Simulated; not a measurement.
Single-point calculation of In$_{23}$P$_{24}$ (part 1 of 2)

- system: In$_{23}$P$_{24}$ (defect cell, 47 atoms in the cell)
- method: DFT PBE, scalar-relativistic, plane waves, PAW, spin-polarised

The structure derives from a Materials Project entry.

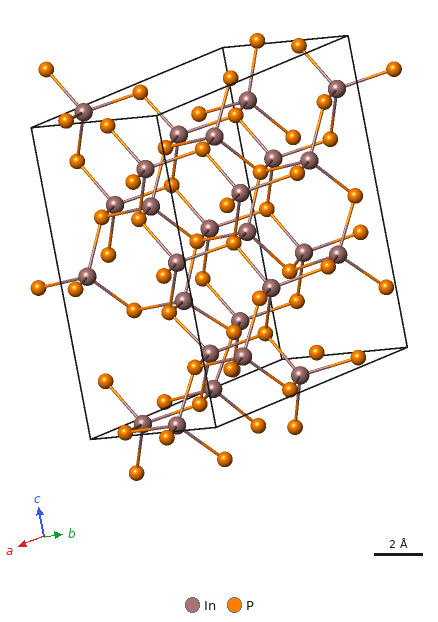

The input geometry (ball-and-stick view of the cell of the calculation, seen at an oblique angle; bonded neighbours outside the cell are drawn too). An atom can appear more than once, as a periodic image.

**Input file**
```yaml
crystal:
  lattice:
    - [-6.252166, 3.60969, 6.83999]
    - [6.252166, -3.60969, 6.83999]
    - [6.252166, 10.829069, -6.83999]
  atoms:
    - { symbol: In, position: [0.7521847859, 0.9166152713, 0.1668399037] }
    - { symbol: In, position: [0.5736809861, 0.2472167408, 0.3253970993] }
    - { symbol: In, position: [0.0877172049, 0.7385221027, 0.3300617644] }
    - { symbol: In, position: [0.9161697056, 0.0820001077, 0.4974736818] }
    - { symbol: In, position: [0.4083722122, 0.5784955835, 0.491496754] }
    - { symbol: In, position: [0.2499143203, 0.9155643286, 0.6666842006] }
    - { symbol: In, position: [0.7500091051, 0.4155479779, 0.6668240011] }
    - { symbol: In, position: [0.5854515496, 0.7513620309, 0.8360513025] }
    - { symbol: In, position: [0.0837681666, 0.2537837404, 0.8421029892] }
    - { symbol: In, position: [0.9242277263, 0.575167409, 0.0033489238] }
    - { symbol: In, position: [0.4149732747, 0.0884667782, 0.0081592129] }
    - { symbol: In, position: [0.1737878416, 0.0111614684, 0.1666757131] }
    - { symbol: In, position: [0.6541625386, 0.5041324038, 0.1666812742] }
    - { symbol: In, position: [0.4933265547, 0.8208060587, 0.3238931352] }
    - { symbol: In, position: [0.0072639932, 0.3432987129, 0.3309466668] }
    - { symbol: In, position: [0.8300382942, 0.665711643, 0.497750924] }
    - { symbol: In, position: [0.3319585364, 0.1659692448, 0.4981000877] }
    - { symbol: In, position: [0.1663966299, 0.5007641717, 0.6671687991] }
    - { symbol: In, position: [0.6659909534, 0.0004231452, 0.6662761089] }
    - { symbol: In, position: [0.4990025572, 0.3346104737, 0.8357638233] }
    - { symbol: In, position: [0.0006398378, 0.8345328093, 0.8353679781] }
    - { symbol: In, position: [0.8429893398, 0.1790682016, 0.0024844548] }
    - { symbol: In, position: [0.3362980041, 0.6636107552, 0.0096035554] }
    - { symbol: P, position: [0.4123616756, 0.5762738108, 0.1667555234], spin: 0.11 }
    - { symbol: P, position: [0.938039451, 0.1045010199, 0.1666969359], spin: 0.05 }
    - { symbol: P, position: [0.7711296209, 0.4347856501, 0.331795082], spin: 0.04 }
    - { symbol: P, position: [0.2696619337, 0.9359161826, 0.3303555378], spin: 0.04 }
    - { symbol: P, position: [0.102746717, 0.2721513504, 0.4973675302], spin: 0.04 }
    - { symbol: P, position: [0.601532265, 0.770133762, 0.4984171927], spin: 0.03 }
    - { symbol: P, position: [0.437172889, 0.1051131077, 0.6668357637], spin: 0.02 }
    - { symbol: P, position: [0.9370437244, 0.604955504, 0.666599068], spin: 0.02 }
    - { symbol: P, position: [0.7721911562, 0.9415988914, 0.8360782598], spin: 0.04 }
    - { symbol: P, position: [0.2699845457, 0.4385560281, 0.8350859435], spin: 0.03 }
    - { symbol: P, position: [0.1060036655, 0.7720818132, 0.0030875216], spin: 0.04 }
    - { symbol: P, position: [0.6059676143, 0.2695596543, 0.0016821212], spin: 0.04 }
    - { symbol: P, position: [0.3418195871, 0.2177360364, 0.1667493164], spin: 0.15 }
    - { symbol: P, position: [0.8521564083, 0.6857144171, 0.1667146962], spin: 0.05 }
    - { symbol: P, position: [0.6819209059, 0.0192712449, 0.3314938689], spin: 0.07 }
    - { symbol: P, position: [0.1956638473, 0.5089243461, 0.3128594936], spin: 0.13 }
    - { symbol: P, position: [0.0209586485, 0.8516030785, 0.4969325756], spin: 0.04 }
    - { symbol: P, position: [0.5209800363, 0.3542719717, 0.4988351229], spin: 0.03 }
    - { symbol: P, position: [0.3555068914, 0.6863812921, 0.6653047077], spin: 0.05 }
    - { symbol: P, position: [0.8570646696, 0.1878190083, 0.6682510094], spin: 0.05 }
    - { symbol: P, position: [0.6906231684, 0.5214135878, 0.8365139852], spin: 0.04 }
    - { symbol: P, position: [0.188859376, 0.0220862381, 0.834688447], spin: 0.03 }
    - { symbol: P, position: [0.0496140493, 0.362664099, 0.0205027831], spin: 0.13 }
    - { symbol: P, position: [0.5173776585, 0.8545077174, 0.0021104709], spin: 0.07 }
magnetization:
  spin_polarized: true
basis:
  ecutwfc: 420
  fft_grid_basis: typed
kpoints:
  mp_grid: { grid: [1, 1, 1] }
hamiltonian:
  xc: pbe
  pseudopotentials: { kind: paw }
scf:
  occupations: { method: gaussian, width: 0.05 }
  n_extra_bands: 17
output:
  forces: true
  stress: false
  eigenvalues: true
  bader: false
  write_density: false
  volumetric_format: npy
  populations: true
  band_densities:
    - { e_range: [-0.25, 0.25] }
    - { e_range: [-1.2, 0.0] }
    - { e_range: [0.0, 1.2] }
    - { e_range: [-0.13, 0.15] }
    - { e_range: [0.61, 0.71] }
    - { e_range: [-1.14, -0.6] }
    - { e_range: [1.11, 1.19] }
  dos:
    e_range: [-30, 8]
    de: 0.02
    method: { smearing: { sigma: 0.03, scheme: gaussian } }
    projected: { site_lists: { In: [In], P: [P] } }
checkpoint:
  read: start.run
  write: ck
  compress: false
  write_wavefunctions: false
  write_every: 100000
```

Launch command:
```bash
dft run input.yaml --threads 8 --pin off --max-ram 16384MiB --backend cpu --events-out ev --progress --plain --runs-dir out
```

**What the program printed**
```
Warning: the band count 227 (scf.n_extra_bands) hosts the net moment |M| = 1.3400 μB (N_el = 419) but caps the reachable moment at 2·n_bands − N_el = 35.0000 μB, below the 258 bands that the automatic rule leaves for it — a moment growing past the seed, or the majority channel's smearing tail, pins there with fewer empty majority states than that count leaves; raise or omit scf.n_extra_bands unless the cap is intended
Warning: checkpoint.read: spin seed differs: saved a926d6e1215d…, current 47e2d8260b43…; the loaded state replaces the seed-built initial guess (but the starting_ns of a DFT+U solve that opens without the state's occupation matrices), so the run may converge into the producing seed's basin, or, where the symmetry group that follows from this deck's starting moments and starting_ns does not hold the saved magnetisation, lose that magnetisation at its first build. Where atoms have moved since the state was saved, this difference can also decide whether moments are moved with them. A self-consistent run of this deck without the state starts from its starting moments and, under a DFT+U term, its starting_ns
scf.n_extra_bands = 17 over 210 filled bands (N_el = 419.0): the run solves 227 bands
Engine: dft, x86_64-unknown-linux-gnu
Pseudopotentials: kind: paw
Pseudopotential: In, paw, valence charge 13, recommended cutoff 420 eV (normal), In.paw
Pseudopotential: P, paw, valence charge 5, recommended cutoff 420 eV (normal), P.paw
Functional definition: PBE
  parameter kappa = 0.804
  parameter beta = 0.06672455060314922
  exchange = pbe_x(kappa = kappa, mu = beta*pi^2/3)
  correlation = pbe_c(beta = beta)
Crystal: 47 atoms, lattice volume = 1234.940 Å³
Basis set: ecut = 420 eV, 24159 PW (Γ), exchange–correlation on 144×144×192 points (8 copies of the dense FFT grid, shifted against one another)
Bands: 227, of which v1, the nominal top of the filled ones, is band 210 counted from 1 (209 counted from 0)
Symmetry: 1 space group operations
Space group: P1 (ITA 1), of the structure as read, at distance tolerance 1.1e-4 Å
Magnetic group: BNS 1.1 (UNI 1), of the structure as read, at distance tolerance 1.1e-4 Å
k-points: 1
Non-local potential: In, projectors of the file, l = 0: 2, l = 1: 2, l = 2: 2, l = 3: 2
Non-local potential: P, projectors of the file, l = 0: 2, l = 1: 2, l = 2: 2
PAW form: soft (Blöchl's): semilocal exchange-correlation on the pseudo side does not see the compensation charge
PAW one-centre angular grid: In, 590 points (default); XC on 64 Gauss nodes
PAW one-centre angular grid: P, 110 points (default); XC on 64 Gauss nodes
Initial density: read from a saved state, or passed on in memory by an earlier SCF of this step, an earlier step, the calling program or the single point that the run made first
Stability of the state it starts from, as read at its close in the collinear treatment: not read negative (Ritz values of 1 − χ₀K, real part plus size of imaginary part, from 0.43 to 0.43, by its mixing steps under no symmetry); its run was given moments
Starting moments: Σ|m| = 1.34 μB on 24 of 47 sites; this step starts from the density that it was given
Initial wavefunctions: pseudopotential atomic-orbital guess
Functional: x = pbe(κ = 0.804, μ = 0.2195149727645171), c = pbe(β = 0.06672455060314922)
iter 1 solved again at ethr=2.25e-7 eV; its pass at ethr=3.10e-3 eV (dr2=9.44e-4 eV) is discarded
SCF iter   1: F=—  HF=-146893.956160 eV  |F-HF|=—  |Δ(HF+E_count)|=         —  Δρ=6.46e-7 (↑6.21e-7 ↓6.46e-7)  dr2=3.33e-8  dr2_m=1.30e-9  M=2.126 μB ∫|m|=2.314 μB  β_m=0.30  ethr=2.25e-7  ⟨swp⟩=4.0  Hψ=3398  notcnv=0
eigensolver tolerance schedule: the retry pair's looser diagonalisation over-reported the residual by 28365.06 of it (diagonalisation noise at an unbounded share of the residual, at the tolerance the schedule requests for it); recorded, not acted on — ethr = c·dr2/N_el stays at c = 1.0e-1
preconditioner: auto → Kerker (q_TF=auto, 2.279 Å⁻¹)  [metal: Δε(μ)=0.031 eV  Ē_g=11.899 eV  σ=0.050 eV  W_gap=0.33  n_scr=260 (ndim 8)  ℏωp=21.6 eV  f_vac=0.029  D(μ)=28.43/eV (n_scr^D=184)]
spin=Collinear: Kerker preconditioning applied to the charge; magnetization (m = ρ↑ − ρ↓) channel mixes plain (no charge-response kernel on spin).
SCF iter   2: F=—  HF=-146893.956710 eV  |F-HF|=—  |Δ(HF+E_count)|=   5.50e-4  Δρ=4.99e-7 (↑3.89e-7 ↓4.99e-7)  dr2=2.75e-8  dr2_m=9.55e-10  M=2.126 μB ∫|m|=2.314 μB  β_m=0.48  ethr=7.94e-12  ⟨swp⟩=11.0  Hψ=2438  notcnv=0
SCF iter   3: F=-146893.956710 eV  HF=-146893.956710 eV  |F-HF|=5.21e-9  |Δ(HF+E_count)|=   2.12e-9  Δρ=3.61e-7 (↑3.00e-7 ↓3.61e-7)  dr2=1.75e-8  dr2_m=4.93e-10  M=2.126 μB ∫|m|=2.314 μB  ethr=6.56e-12  ⟨swp⟩=1.0  Hψ=929  notcnv=0
SCF 1 converged in 3 iterations: F = -146893.956710 eV  dr2 = 1.75e-8
  greatest PAW one-centre occupation: 0.982 electrons in one spin orbital (limit 2), on the In atom at site 13 (counted from 0), in its partial waves of l = 2
NSCF: frozen V_eff on 1 k-points
SCF converged after 3 iterations
Magnetization: 2.1258 μB (210.5629 up, 208.4371 down)
Absolute magnetization: 2.3147 μB (∫|ρ↑−ρ↓|, with the PAW one-centre terms)
Spin contamination: 0.0102 ħ² per cell (⟨S²⟩ above its minimum at these occupations)
Per-site moments (μB) at R_I (Å): [(0.002624150230291059, 1.0521860591729009), (0.004278668573195185, 1.0567982497345982), (0.004333948615293008, 1.0512658054409951), (0.002004339720913204, 1.058723866239298), (0.003507685493280522, 1.056514306750245), (0.0010605694686930964, 1.0549306663586275), (0.0010598235428309684, 1.0548555520348535), (0.001994750187959653, 1.0587001975940988), (0.0035233195068604365, 1.0553472003996587), (0.004315721095647106, 1.0520873370573987), (0.004280435717984063, 1.0564697628404032), (0.003329071842856782, 1.0592162988028924), (0.004384893292026447, 1.0504381283260928), (0.0042382311442614095, 1.0582360947595397), (0.003337819293005331, 1.0562308917864662), (0.0005879054847199921, 1.052089488816292), (0.0015722790590705102, 1.056733173639495), (0.0013891665567893957, 1.0536680068720217), (0.0013921329296153486, 1.0536565342791275), (0.0005904084547983853, 1.051853870091649), (0.0015708266135256404, 1.0568849028718863), (0.0033317972900671062, 1.0564998821643607), (0.004224426900064256, 1.0581476270793309), (0.10746952231594792, 1.0504381283260928), (0.047915664855446086, 1.054928016578484), (0.04121008232112225, 1.0570386111182526), (0.042686807684892504, 1.0591547366134977), (0.036197223984031114, 1.056733173639495), (0.031227202760736452, 1.052089488816292), (0.024851391556650993, 1.0536565342791275), (0.024857827193167016, 1.0536680068720217), (0.036272898300061585, 1.0568849028718863), (0.031193981968594103, 1.051853870091649), (0.04276889986562203, 1.0593203407758065), (0.04111201282247596, 1.0569966431522688), (0.14716504567625502, 1.0564697628404032), (0.05473678920745142, 1.0521860591729009), (0.06655728252298344, 1.0610061569712281), (0.13141919438773464, 1.0512658054409951), (0.04069412683905847, 1.058723866239298), (0.03443273477757414, 1.0580556605091649), (0.04749659460215327, 1.0549306663586275), (0.047492404017917884, 1.0548555520348535), (0.04067654985437878, 1.0587001975940988), (0.034452747922067775, 1.0580765763002362), (0.13129636211521525, 1.0520873370573987), (0.06664260458866852, 1.060923640106715)]
Free energy (F): -146893.956710 eV
Harris-Foulkes:  -146893.956710 eV  (|F-HF|=5.21e-9)
Internal energy: -146893.921177 eV  (E = F + TS)
E sigma→0 (E₀):  -146893.938943 eV
Entropy (-TS):   -0.035533 eV (-0.756 meV/atom)
Fermi energy:    6.548066 eV
--- Per-component energies (eV) ---
  E_band       = -1409.863525
  E_kinetic    = 7245.525017
  E_local      = -33200.138517  (includes V_loc(G=0)·N_el)
  E_nonlocal   = 9262.233937
  E_hartree    = 13093.624645
  E_xc         = -6405.352224
  E_vxc        = -3714.072590  (∫ρ·V_xc dr)
  E_paw        = -109247.884419  (= ΣΔE_a)
  E_vpaw       = -7190.663595  (= ΣTr[D̂ρ^β])
  E_aug_tail   = 0.000666  (compensation charges beyond the density's cutoff)
  E_ewald      = -27641.930283
  E_smearing   = -0.035533  (= −TS)
  E_closure    = 0.000000  (closes the sum)
  Σ components = -146893.956710   (vs F -146893.956710, Δ=0.00e0)
```

The run behind this (47 atoms in its input, 3 SCF iterations) took 8.1 s of wall time on 8 threads of Intel Xeon 6975P-C (Granite Rapids), with a peak memory of 2.9 GiB. The machine was shared, so the time is rough. The program was a development build.
